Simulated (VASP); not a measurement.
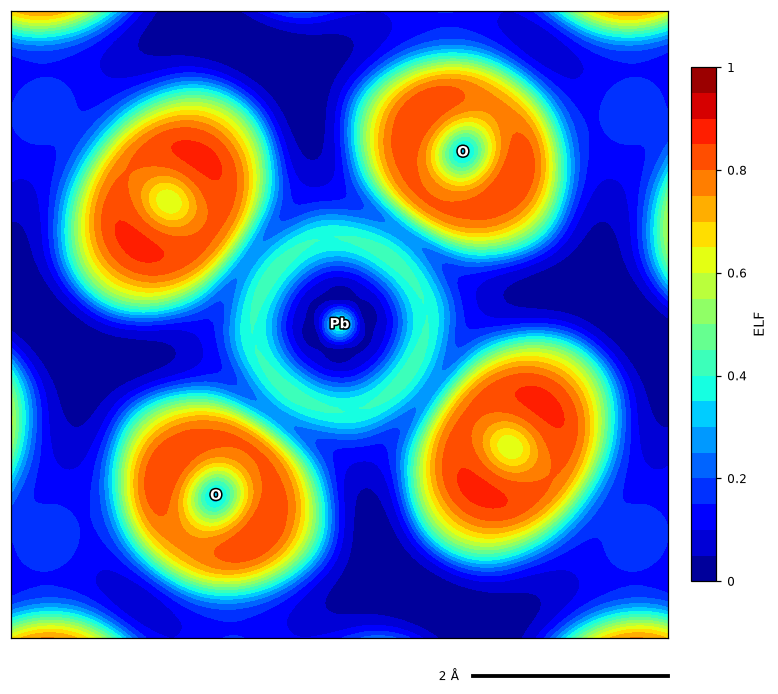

Figure. PbO2. Electron localisation function on the (111) plane of the conventional cell.

Space group P4₂/mnm; a structure from a database of computed crystals, not necessarily the ambient phase; computed pressure about 6 GPa in this cell.

The calculation used Kohn-Sham DFT of a periodic cell, PBE, VASP PAW PBE potentials, recommended (VASP 6.6.1).

In a PAW calculation such maps are meaningful between the atoms, not at the nuclei.

Q: What does the map show?

A: Atoms in the plane: Pb and O.
Atoms just off the plane (O, 0.3 Å away) can leave unmarked features too.
Pb–O (2.17 Å): the ELF peaks at about 0.80 in the valence shell of O, 0.6 Å from its nucleus, and drops to about 0.25 between the two atoms.
The ELF also peaks beside O, away from the bonds: lone-pair regions.

Cost: the PBE single point behind this (6 atoms in its input) took 1.9 min of wall time on one MPI rank of Intel Xeon Platinum 8488C (Sapphire Rapids). The host was shared with other jobs, which can slow a run.
